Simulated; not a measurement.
Geometry relaxation of ZnO₂ (part 1 of 3)

- system: ZnO₂ (Pa-3, 12 atoms in the cell)
- method: DFT PBE, scalar-relativistic, plane waves, PAW, no spin polarisation

The structure was made by swapping elements on the sites of another compound; it need not be a known phase. It belongs to a series of runs on one base structure; here: Se -> O on all its sites, cell and atoms relaxed.

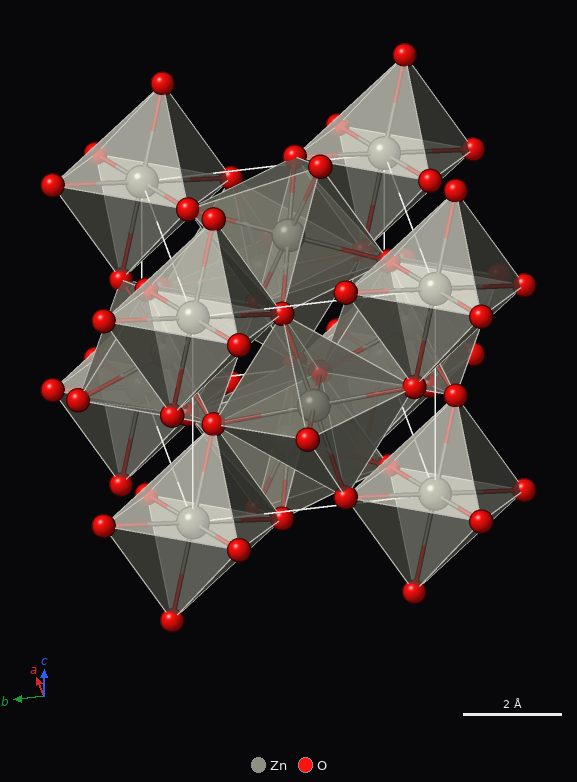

The input geometry (polyhedral view of the cell of the calculation, seen at an oblique angle; polyhedra are completed across the faces of the cell).

Summary

```tsv
quantity	value
outcome	converged
space group (tolerance 0.01 Å)	Pa-3 (205)
electrons treated	96
free energy	−17804.4233 eV
Fermi energy	9.328 eV
gap on the k-point mesh	2.26 eV
pressure	−0.24 GPa
final volume	121.43 Å³
largest force (length of the vector) at the end	0.011 eV/Å
final cell	a = 4.952 Å, b = 4.952 Å, c = 4.952 Å, α = 90.00°, β = 90.00°, γ = 90.00°
hardware	2 threads of Intel Xeon @ 2.50GHz (Skylake/Cascade Lake), 192 GiB of memory available, shared host
wall time	44 s (CPU time 82 s)
peak memory	0.51 GiB
```

The input
```yaml
crystal:
  lattice:
    - [5.0711464421, 0.0, 0.0]
    - [0.0, 5.0711464421, 0.0]
    - [0.0, 0.0, 5.0711464421]
  atoms:
    - { symbol: Zn, position: [0.5, 0.5, 0.0] }
    - { symbol: Zn, position: [0.5, 0.0, 0.5] }
    - { symbol: Zn, position: [0.0, 0.5, 0.5] }
    - { symbol: Zn, position: [0.0, 0.0, 0.0] }
    - { symbol: O, position: [0.1086249929, 0.8913750071, 0.3913750071] }
    - { symbol: O, position: [0.8913750071, 0.3913750071, 0.1086249929] }
    - { symbol: O, position: [0.3913750071, 0.1086249929, 0.8913750071] }
    - { symbol: O, position: [0.6086249929, 0.6086249929, 0.6086249929] }
    - { symbol: O, position: [0.8913750071, 0.1086249929, 0.6086249929] }
    - { symbol: O, position: [0.1086249929, 0.6086249929, 0.8913750071] }
    - { symbol: O, position: [0.6086249929, 0.8913750071, 0.1086249929] }
    - { symbol: O, position: [0.3913750071, 0.3913750071, 0.3913750071] }
basis:
  ecutwfc: 420
kpoints:
  mp_grid: { grid: [4, 4, 4] }
hamiltonian:
  xc: pbe
scf:
  occupations: { method: gaussian, width: 0.1 }
output:
  forces: true
  stress: true
  eigenvalues: true
relax:
  adjacent_minimum: "off"
  f_tol: 0.05
  max_steps: 60
  cell: { stress_tol: 0.5 }
```

Launched with:
```bash
dft run input.yaml --threads 2 --pin off --max-ram 5120MiB --backend cpu --events-out ev --progress --plain --runs-dir out
```

Output
```
Engine: dft, x86_64-unknown-linux-gnu
Pseudopotentials: kind: paw
Pseudopotential: Zn, paw, valence charge 12, recommended cutoff 420 eV (normal), Zn.paw
Pseudopotential: O, paw, valence charge 6, recommended cutoff 420 eV (normal), O.paw
Functional definition: PBE
  parameter kappa = 0.804
  parameter beta = 0.06672455060314922
  exchange = pbe_x(kappa = kappa, mu = beta*pi^2/3)
  correlation = pbe_c(beta = beta)
Crystal: 12 atoms, lattice volume = 130.412 Å³
Basis set: ecut = 420 eV, 2517 PW (Γ), exchange–correlation on 72×72×72 points (8 copies of the dense FFT grid, shifted against one another)
Bands: 60, of which v1, the nominal top of the filled ones, is band 48 counted from 1 (47 counted from 0)
Symmetry: 24 space group operations
Space group: Pa-3 (ITA 205), of the structure as read, at distance tolerance 5.1e-5 Å
k-points: 11 of 64
Non-local potential: Zn, projectors of the file, l = 0: 2, l = 1: 2, l = 2: 3, l = 3: 1
Non-local potential: O, projectors of the file, l = 0: 2, l = 1: 2, l = 2: 1
PAW form: soft (Blöchl's): semilocal exchange-correlation on the pseudo side does not see the compensation charge
PAW one-centre angular grid: Zn, 590 points (default); XC on 64 Gauss nodes
PAW one-centre angular grid: O, 110 points (default); XC on 64 Gauss nodes
Initial density: superposition of atomic densities (neutral atoms: chi_scale 0, normalization atom), corrected by the library's trained network
Initial wavefunctions: pseudopotential atomic-orbital guess
Functional: x = pbe(κ = 0.804, μ = 0.2195149727645171), c = pbe(β = 0.06672455060314922)
SCF iter   1: F=—  HF=-17801.193854 eV  |F-HF|=—  |Δ(HF+E_count)|=         —  Δρ=1.42e-2  dr2=1.09e-1  ethr=1.77e-3  ⟨swp⟩=5.7  Hψ=2428  notcnv=0  defer=24
preconditioner: auto → Resta (q_TF=auto, 2.592 Å⁻¹)  ε∞=8.3  [insulator: Δε(μ)=0.449 eV  Ē_g=11.813 eV  σ=0.100 eV  W_gap=1.00  n_scr=32 (ndim 8)  ℏωp=31.9 eV  f_vac=0.000  D(μ)=0.01/eV (n_scr^D=0)  ε∞_Penn≈8.3]
SCF iter   2: F=—  HF=-17801.172262 eV  |F-HF|=—  |Δ(HF+E_count)|=   2.16e-2  Δρ=5.11e-3  dr2=1.21e-2  ethr=1.13e-4  ⟨swp⟩=2.0  Hψ=1168  notcnv=0  defer=32
SCF iter   3: F=—  HF=-17801.167522 eV  |F-HF|=—  |Δ(HF+E_count)|=   4.74e-3  Δρ=2.72e-3  dr2=5.68e-3  ethr=1.27e-5  ⟨swp⟩=2.0  Hψ=939  notcnv=0  defer=32
SCF iter   4: F=—  HF=-17801.165693 eV  |F-HF|=—  |Δ(HF+E_count)|=   1.83e-3  Δρ=4.34e-4  dr2=1.40e-4  ethr=5.92e-6  ⟨swp⟩=2.9  Hψ=1261  notcnv=0  defer=32
SCF iter   5: F=—  HF=-17801.165838 eV  |F-HF|=—  |Δ(HF+E_count)|=   1.46e-4  Δρ=1.10e-4  dr2=1.08e-5  ethr=1.45e-7  ⟨swp⟩=2.0  Hψ=1048  notcnv=0  defer=32
SCF iter   6: F=—  HF=-17801.165485 eV  |F-HF|=—  |Δ(HF+E_count)|=   3.53e-4  Δρ=3.25e-5  dr2=1.15e-6  ethr=1.13e-8  ⟨swp⟩=2.0  Hψ=1068  notcnv=0  defer=32
SCF iter   7: F=-17801.165485 eV  HF=-17801.165485 eV  |F-HF|=1.25e-7  |Δ(HF+E_count)|=   2.89e-7  Δρ=8.97e-6  dr2=8.21e-8  ethr=1.04e-10  ⟨swp⟩=8.1  Hψ=3084  notcnv=0
SCF 1 converged in 7 iterations: F = -17801.165485 eV  dr2 = 8.21e-8
  greatest PAW one-centre occupation: 0.990 electrons in one spin orbital (limit 2), on the Zn atom at site 3 (counted from 0), in its partial waves of l = 2
relax step   1: F+E_penalty+E_count = -17801.16548536 eV  Δ(F+E_penalty+E_count) = +0.000e0 eV  max|allowed force component| = 1.404e0 eV/Å  Δτ_max = 0.0000 Å  P = -11.304 GPa  Ω = 130.412 Å³  (7 SCF iters, dr2 threshold 1.00e-7 eV, accepted)
Crystal: 12 atoms, lattice volume = 124.230 Å³
Basis set: ecut = 420 eV, 2469 PW (Γ), exchange–correlation on 72×72×72 points (8 copies of the dense FFT grid, shifted against one another)
Initial density: handed on by an earlier stage of this run
Initial wavefunctions: those handed on with the density
iter 1 solved again at ethr=4.80e-4 eV; its pass at ethr=3.10e-3 eV (dr2=4.60e-1 eV) is discarded
SCF iter   1: F=—  HF=-17803.258506 eV  |F-HF|=—  |Δ(HF+E_count)|=         —  Δρ=4.17e-2  dr2=4.60e-1  ethr=4.80e-4  ⟨swp⟩=1.7  Hψ=3195  notcnv=0
preconditioner: auto → Resta (q_TF=auto, 2.614 Å⁻¹)  ε∞=7.9  [insulator: Δε(μ)=1.289 eV  Ē_g=12.398 eV  σ=0.100 eV  W_gap=1.00  n_scr=32 (ndim 8)  ℏωp=32.6 eV  f_vac=0.000  D(μ)=0.00/eV (n_scr^D=0)  ε∞_Penn≈7.9]
SCF iter   2: F=—  HF=-17803.208274 eV  |F-HF|=—  |Δ(HF+E_count)|=   5.02e-2  Δρ=2.08e-2  dr2=1.11e-1  ethr=4.80e-4  ⟨swp⟩=3.0  Hψ=1292  notcnv=0
SCF iter   3: F=—  HF=-17803.205082 eV  |F-HF|=—  |Δ(HF+E_count)|=   3.19e-3  Δρ=4.51e-3  dr2=1.53e-2  ethr=1.16e-4  ⟨swp⟩=2.1  Hψ=1223  notcnv=0
SCF iter   4: F=—  HF=-17803.197951 eV  |F-HF|=—  |Δ(HF+E_count)|=   7.13e-3  Δρ=1.12e-3  dr2=8.49e-4  ethr=1.59e-5  ⟨swp⟩=2.0  Hψ=1085  notcnv=0
SCF iter   5: F=—  HF=-17803.198669 eV  |F-HF|=—  |Δ(HF+E_count)|=   7.18e-4  Δρ=3.88e-4  dr2=8.94e-5  ethr=8.85e-7  ⟨swp⟩=2.1  Hψ=1080  notcnv=0
SCF iter   6: F=—  HF=-17803.198741 eV  |F-HF|=—  |Δ(HF+E_count)|=   7.25e-5  Δρ=4.58e-5  dr2=1.44e-6  ethr=9.32e-8  ⟨swp⟩=2.1  Hψ=993  notcnv=0
SCF iter   7: F=-17803.198744 eV  HF=-17803.198744 eV  |F-HF|=1.01e-7  |Δ(HF+E_count)|=   2.44e-6  Δρ=1.36e-5  dr2=2.30e-7  ethr=1.25e-9  ⟨swp⟩=7.7  Hψ=3049  notcnv=0
SCF 2 converged in 7 iterations: F = -17803.198744 eV  dr2 = 2.30e-7
  greatest PAW one-centre occupation: 0.992 electrons in one spin orbital (limit 2), on the Zn atom at site 3 (counted from 0), in its partial waves of l = 2
relax step   2: F+E_penalty+E_count = -17803.19874396 eV  Δ(F+E_penalty+E_count) = -2.033e0 eV  max|allowed force component| = 1.345e0 eV/Å  Δτ_max = 0.0844 Å  P = -6.097 GPa  Ω = 124.230 Å³  energy of the carried Pulay correction = +3.636e-2 eV  (7 SCF iters, dr2 threshold 1.20e-6 eV, accepted)
Crystal: 12 atoms, lattice volume = 118.562 Å³
Basis set: ecut = 420 eV, 2325 PW (Γ), exchange–correlation on 72×72×72 points (8 copies of the dense FFT grid, shifted against one another)
iter 1 solved again at ethr=2.53e-3 eV; its pass at ethr=3.10e-3 eV (dr2=2.43e0 eV) is discarded
SCF iter   1: F=—  HF=-17802.735643 eV  |F-HF|=—  |Δ(HF+E_count)|=         —  Δρ=9.22e-2  dr2=2.42e0  ethr=2.53e-3  ⟨swp⟩=1.8  Hψ=2904  notcnv=0
preconditioner: auto → Resta (q_TF=auto, 2.634 Å⁻¹)  ε∞=6.4  [insulator: Δε(μ)=2.408 eV  Ē_g=14.397 eV  σ=0.100 eV  W_gap=1.00  n_scr=32 (ndim 8)  ℏωp=33.4 eV  f_vac=0.008  D(μ)=0.00/eV (n_scr^D=0)  ε∞_Penn≈6.4]
SCF iter   2: F=—  HF=-17802.439432 eV  |F-HF|=—  |Δ(HF+E_count)|=   2.96e-1  Δρ=3.98e-2  dr2=3.86e-1  ethr=2.52e-3  ⟨swp⟩=2.8  Hψ=1266  notcnv=0
SCF iter   3: F=—  HF=-17802.491633 eV  |F-HF|=—  |Δ(HF+E_count)|=   5.22e-2  Δρ=1.25e-2  dr2=4.47e-2  ethr=4.03e-4  ⟨swp⟩=3.0  Hψ=1351  notcnv=0  defer=68
SCF iter   4: F=—  HF=-17802.499816 eV  |F-HF|=—  |Δ(HF+E_count)|=   8.18e-3  Δρ=1.17e-3  dr2=7.03e-4  ethr=4.66e-5  ⟨swp⟩=2.9  Hψ=1097  notcnv=0  defer=68
SCF iter   5: F=—  HF=-17802.500727 eV  |F-HF|=—  |Δ(HF+E_count)|=   9.12e-4  Δρ=5.08e-4  dr2=1.56e-4  ethr=7.32e-7  ⟨swp⟩=2.0  Hψ=1028  notcnv=0  defer=68
SCF iter   6: F=—  HF=-17802.500633 eV  |F-HF|=—  |Δ(HF+E_count)|=   9.41e-5  Δρ=1.09e-4  dr2=5.99e-6  ethr=1.63e-7  ⟨swp⟩=2.0  Hψ=1008  notcnv=0  defer=68
SCF iter   7: F=-17802.500636 eV  HF=-17802.500635 eV  |F-HF|=1.11e-6  |Δ(HF+E_count)|=   1.93e-6  Δρ=3.28e-5  dr2=6.67e-7  ethr=1.25e-9  ⟨swp⟩=10.5  Hψ=3426  notcnv=0
SCF 3 converged in 7 iterations: F = -17802.500636 eV  dr2 = 6.67e-7
  greatest PAW one-centre occupation: 0.994 electrons in one spin orbital (limit 2), on the Zn atom at site 3 (counted from 0), in its partial waves of l = 2
relax step   3: F+E_penalty+E_count = -17802.50063634 eV  Δ(F+E_penalty+E_count) = +6.981e-1 eV  max|allowed force component| = 3.708e0 eV/Å  Δτ_max = 0.1933 Å  P = +15.508 GPa  Ω = 118.562 Å³  energy of the carried Pulay correction = +7.128e-2 eV  (7 SCF iters, dr2 threshold 1.20e-6 eV, rejected (line search))
Crystal: 12 atoms, lattice volume = 122.473 Å³
Basis set: ecut = 420 eV, 2373 PW (Γ), exchange–correlation on 72×72×72 points (8 copies of the dense FFT grid, shifted against one another)
iter 1 solved again at ethr=1.10e-3 eV; its pass at ethr=3.10e-3 eV (dr2=1.06e0 eV) is discarded
SCF iter   1: F=—  HF=-17804.453074 eV  |F-HF|=—  |Δ(HF+E_count)|=         —  Δρ=5.72e-2  dr2=1.05e0  ethr=1.10e-3  ⟨swp⟩=2.2  Hψ=3097  notcnv=0
preconditioner: auto → Resta (q_TF=auto, 2.620 Å⁻¹)  ε∞=7.6  [insulator: Δε(μ)=1.926 eV  Ē_g=12.792 eV  σ=0.100 eV  W_gap=1.00  n_scr=32 (ndim 8)  ℏωp=32.9 eV  f_vac=0.005  D(μ)=0.00/eV (n_scr^D=0)  ε∞_Penn≈7.6]
SCF iter   2: F=—  HF=-17804.336658 eV  |F-HF|=—  |Δ(HF+E_count)|=   1.16e-1  Δρ=2.74e-2  dr2=1.96e-1  ethr=1.10e-3  ⟨swp⟩=2.6  Hψ=1176  notcnv=0
SCF iter   3: F=—  HF=-17804.348512 eV  |F-HF|=—  |Δ(HF+E_count)|=   1.19e-2  Δρ=4.77e-3  dr2=1.13e-2  ethr=2.04e-4  ⟨swp⟩=2.9  Hψ=1318  notcnv=0
SCF iter   4: F=—  HF=-17804.350737 eV  |F-HF|=—  |Δ(HF+E_count)|=   2.23e-3  Δρ=2.49e-3  dr2=3.19e-3  ethr=1.18e-5  ⟨swp⟩=2.0  Hψ=1119  notcnv=0  defer=1
SCF iter   5: F=—  HF=-17804.348570 eV  |F-HF|=—  |Δ(HF+E_count)|=   2.17e-3  Δρ=6.14e-4  dr2=1.78e-4  ethr=3.32e-6  ⟨swp⟩=2.0  Hψ=1143  notcnv=0  defer=1
SCF iter   6: F=—  HF=-17804.348759 eV  |F-HF|=—  |Δ(HF+E_count)|=   1.89e-4  Δρ=7.43e-5  dr2=3.20e-6  ethr=1.85e-7  ⟨swp⟩=2.0  Hψ=1099  notcnv=0  defer=1
SCF iter   7: F=—  HF=-17804.348832 eV  |F-HF|=—  |Δ(HF+E_count)|=   7.28e-5  Δρ=1.62e-5  dr2=1.48e-7  ethr=3.33e-9  ⟨swp⟩=2.0  Hψ=1093  notcnv=0  defer=1
SCF iter   8: F=—  HF=-17804.348832 eV  |F-HF|=—  |Δ(HF+E_count)|=   2.30e-7  Δρ=4.27e-6  dr2=2.34e-8  ethr=1.25e-11  ⟨swp⟩=8.1  Hψ=2979  notcnv=0
SCF iter   9: F=-17804.348832 eV  HF=-17804.348832 eV  |F-HF|=8.55e-10  |Δ(HF+E_count)|=   8.91e-9  Δρ=9.13e-7  dr2=7.81e-10  ethr=1.25e-11  ⟨swp⟩=4.1  Hψ=2182  notcnv=0
SCF 4 converged in 9 iterations: F = -17804.348832 eV  dr2 = 7.81e-10
  greatest PAW one-centre occupation: 0.993 electrons in one spin orbital (limit 2), on the Zn atom at site 0 (counted from 0), in its partial waves of l = 2
relax step   4: F+E_penalty+E_count = -17804.34883192 eV  Δ(F+E_penalty+E_count) = -1.150e0 eV  max|allowed force component| = 5.353e-1 eV/Å  Δτ_max = 0.0786 Å  P = -2.483 GPa  Ω = 122.473 Å³  energy of the carried Pulay correction = +4.701e-2 eV  (9 SCF iters, accepted)
Crystal: 12 atoms, lattice volume = 121.796 Å³
iter 1 solved again at ethr=5.17e-5 eV; its pass at ethr=3.10e-3 eV (dr2=4.96e-2 eV) is discarded
SCF iter   1: F=—  HF=-17804.463505 eV  |F-HF|=—  |Δ(HF+E_count)|=         —  Δρ=1.35e-2  dr2=4.85e-2  ethr=5.17e-5  ⟨swp⟩=1.7  Hψ=2171  notcnv=0
preconditioner: auto → Resta (q_TF=auto, 2.622 Å⁻¹)  ε∞=7.4  [insulator: Δε(μ)=2.281 eV  Ē_g=13.066 eV  σ=0.100 eV  W_gap=1.00  n_scr=32 (ndim 8)  ℏωp=33.0 eV  f_vac=0.005  D(μ)=0.00/eV (n_scr^D=0)  ε∞_Penn≈7.4]
SCF iter   2: F=—  HF=-17804.459023 eV  |F-HF|=—  |Δ(HF+E_count)|=   4.48e-3  Δρ=6.43e-3  dr2=9.21e-3  ethr=5.06e-5  ⟨swp⟩=2.3  Hψ=1129  notcnv=0
SCF iter   3: F=—  HF=-17804.459996 eV  |F-HF|=—  |Δ(HF+E_count)|=   9.73e-4  Δρ=1.09e-3  dr2=5.61e-4  ethr=9.60e-6  ⟨swp⟩=2.3  Hψ=1186  notcnv=0
SCF iter   4: F=—  HF=-17804.459889 eV  |F-HF|=—  |Δ(HF+E_count)|=   1.07e-4  Δρ=4.96e-4  dr2=1.17e-4  ethr=5.84e-7  ⟨swp⟩=2.0  Hψ=1089  notcnv=0
SCF iter   5: F=—  HF=-17804.459811 eV  |F-HF|=—  |Δ(HF+E_count)|=   7.81e-5  Δρ=1.18e-4  dr2=6.09e-6  ethr=1.22e-7  ⟨swp⟩=2.0  Hψ=1090  notcnv=0
SCF iter   6: F=-17804.459819 eV  HF=-17804.459818 eV  |F-HF|=9.32e-8  |Δ(HF+E_count)|=   7.19e-6  Δρ=1.15e-5  dr2=9.06e-8  ethr=1.25e-9  ⟨swp⟩=6.4  Hψ=2872  notcnv=0
SCF 5 converged in 6 iterations: F = -17804.459819 eV  dr2 = 9.06e-8
  greatest PAW one-centre occupation: 0.993 electrons in one spin orbital (limit 2), on the Zn atom at site 3 (counted from 0), in its partial waves of l = 2
relax step   5: F+E_penalty+E_count = -17804.45981853 eV  Δ(F+E_penalty+E_count) = -1.110e-1 eV  max|allowed force component| = 1.299e-2 eV/Å  Δτ_max = 0.0258 Å  P = -0.258 GPa  Ω = 121.796 Å³  energy of the carried Pulay correction = +5.116e-2 eV  (6 SCF iters, dr2 threshold 1.20e-6 eV, accepted)
Initial wavefunctions: pseudopotential atomic-orbital guess (no wavefunctions were taken with the density)
iter 1 solved again at ethr=1.21e-7 eV; its pass at ethr=3.10e-3 eV (dr2=1.16e-4 eV) is discarded
SCF iter   1: F=—  HF=-17804.422782 eV  |F-HF|=—  |Δ(HF+E_count)|=         —  Δρ=5.57e-4  dr2=5.78e-5  ethr=1.21e-7  ⟨swp⟩=3.0  Hψ=4157  notcnv=0
preconditioner: auto → Resta (q_TF=auto, 2.622 Å⁻¹)  ε∞=7.4  [insulator: Δε(μ)=2.246 eV  Ē_g=13.059 eV  σ=0.100 eV  W_gap=1.00  n_scr=32 (ndim 8)  ℏωp=33.0 eV  f_vac=0.006  D(μ)=0.00/eV (n_scr^D=0)  ε∞_Penn≈7.4]
SCF iter   2: F=—  HF=-17804.422826 eV  |F-HF|=—  |Δ(HF+E_count)|=   4.44e-5  Δρ=3.38e-4  dr2=3.67e-5  ethr=6.03e-8  ⟨swp⟩=2.0  Hψ=1096  notcnv=0
SCF iter   3: F=—  HF=-17804.422727 eV  |F-HF|=—  |Δ(HF+E_count)|=   9.98e-5  Δρ=9.47e-5  dr2=1.80e-6  ethr=3.82e-8  ⟨swp⟩=2.0  Hψ=985  notcnv=0
SCF iter   4: F=—  HF=-17804.422728 eV  |F-HF|=—  |Δ(HF+E_count)|=   9.18e-7  Δρ=1.88e-5  dr2=3.31e-7  ethr=1.88e-9  ⟨swp⟩=2.0  Hψ=1188  notcnv=0
SCF iter   5: F=—  HF=-17804.422728 eV  |F-HF|=—  |Δ(HF+E_count)|=   1.45e-8  Δρ=4.80e-6  dr2=7.10e-9  ethr=3.45e-10  ⟨swp⟩=2.0  Hψ=1023  notcnv=0
SCF iter   6: F=-17804.422728 eV  HF=-17804.422728 eV  |F-HF|=2.33e-10  |Δ(HF+E_count)|=   3.37e-8  Δρ=1.22e-6  dr2=6.68e-10  ethr=7.40e-12  ⟨swp⟩=5.0  Hψ=2355  notcnv=0
SCF 6 converged in 6 iterations: F = -17804.422728 eV  dr2 = 6.68e-10
  greatest PAW one-centre occupation: 0.993 electrons in one spin orbital (limit 2), on the Zn atom at site 1 (counted from 0), in its partial waves of l = 2
relax step   6: F+E_penalty+E_count = -17804.42272755 eV  Δ(F+E_penalty+E_count) = +3.709e-2 eV  max|allowed force component| = 1.409e-2 eV/Å  Δτ_max = 0.0000 Å  P = -0.711 GPa  Ω = 121.796 Å³  stress off target by 7.11e-1 GPa  SCF on the basis re-selected at this cell (its energy is not comparable with the rows above)  (6 SCF iters)
basis re-selected at this cell: Δ(F+E_penalty+E_count) = +3.709e-2 eV, ΔP = -0.453 GPa vs the last step (what re-selecting the basis moved, of the pressure what is left beyond the Pulay correction that the steps carried, after the strain that the cell walked since its last selection, with what the two solves' SCF thresholds leave and, on support functions, any second-order correction that the steps lacked; it is no measure of the basis error at this ecutwfc). This SCF's stress stands 7.11e-1 GPa from its target on what of the cell is left free (relax.cell.stress_tol is 5.00e-1 GPa) and its largest allowed force component is 1.41e-2 eV/Å (relax.f_tol is 5.00e-2 eV/Å): not within both, so this SCF does not close the relaxation
Crystal: 12 atoms, lattice volume = 121.430 Å³
iter 1 solved again at ethr=2.61e-7 eV; its pass at ethr=3.10e-3 eV (dr2=2.51e-4 eV) is discarded
SCF iter   1: F=—  HF=-17804.426341 eV  |F-HF|=—  |Δ(HF+E_count)|=         —  Δρ=5.30e-4  dr2=2.53e-4  ethr=2.61e-7  ⟨swp⟩=2.1  Hψ=2450  notcnv=0
preconditioner: auto → Resta (q_TF=auto, 2.624 Å⁻¹)  ε∞=7.4  [insulator: Δε(μ)=2.261 eV  Ē_g=13.091 eV  σ=0.100 eV  W_gap=1.00  n_scr=32 (ndim 8)  ℏωp=33.0 eV  f_vac=0.005  D(μ)=0.00/eV (n_scr^D=0)  ε∞_Penn≈7.4]
SCF iter   2: F=—  HF=-17804.426147 eV  |F-HF|=—  |Δ(HF+E_count)|=   1.94e-4  Δρ=2.33e-4  dr2=4.99e-5  ethr=2.61e-7  ⟨swp⟩=2.1  Hψ=991  notcnv=0
SCF iter   3: F=—  HF=-17804.426132 eV  |F-HF|=—  |Δ(HF+E_count)|=   1.54e-5  Δρ=1.16e-4  dr2=1.78e-5  ethr=5.20e-8  ⟨swp⟩=2.1  Hψ=1071  notcnv=0
SCF iter   4: F=—  HF=-17804.426128 eV  |F-HF|=—  |Δ(HF+E_count)|=   4.45e-6  Δρ=4.54e-5  dr2=1.55e-6  ethr=1.85e-8  ⟨swp⟩=2.2  Hψ=1075  notcnv=0
iter 5 did not close the SCF: its close was put off for the readings that it lacked (scf_convergence_deferred on its scf_iter line)
SCF iter   5: F=-17804.426128 eV  HF=-17804.426128 eV  |F-HF|=4.57e-8  |Δ(HF+E_count)|=   8.86e-7  Δρ=1.14e-5  dr2=7.62e-8  ethr=1.61e-9  ⟨swp⟩=2.0  Hψ=1040  notcnv=0
SCF iter   6: F=-17804.426128 eV  HF=-17804.426128 eV  |F-HF|=4.99e-9  |Δ(HF+E_count)|=   5.42e-8  Δρ=1.61e-6  dr2=2.50e-9  ethr=7.94e-11  ⟨swp⟩=1.8  Hψ=2157  notcnv=0
SCF 7 converged in 6 iterations: F = -17804.426128 eV  dr2 = 2.50e-9
  greatest PAW one-centre occupation: 0.994 electrons in one spin orbital (limit 2), on the Zn atom at site 1 (counted from 0), in its partial waves of l = 2
relax step   7: F+E_penalty+E_count = -17804.42612848 eV  Δ(F+E_penalty+E_count) = -3.401e-3 eV  max|allowed force component| = 6.300e-3 eV/Å  Δτ_max = 0.0004 Å  P = -0.226 GPa  Ω = 121.430 Å³  energy of the carried Pulay correction = +2.306e-3 eV  (6 SCF iters, dr2 threshold 1.20e-6 eV, accepted)
iter 1 solved again at ethr=1.10e-7 eV; its pass at ethr=3.10e-3 eV (dr2=1.06e-4 eV) is discarded
```
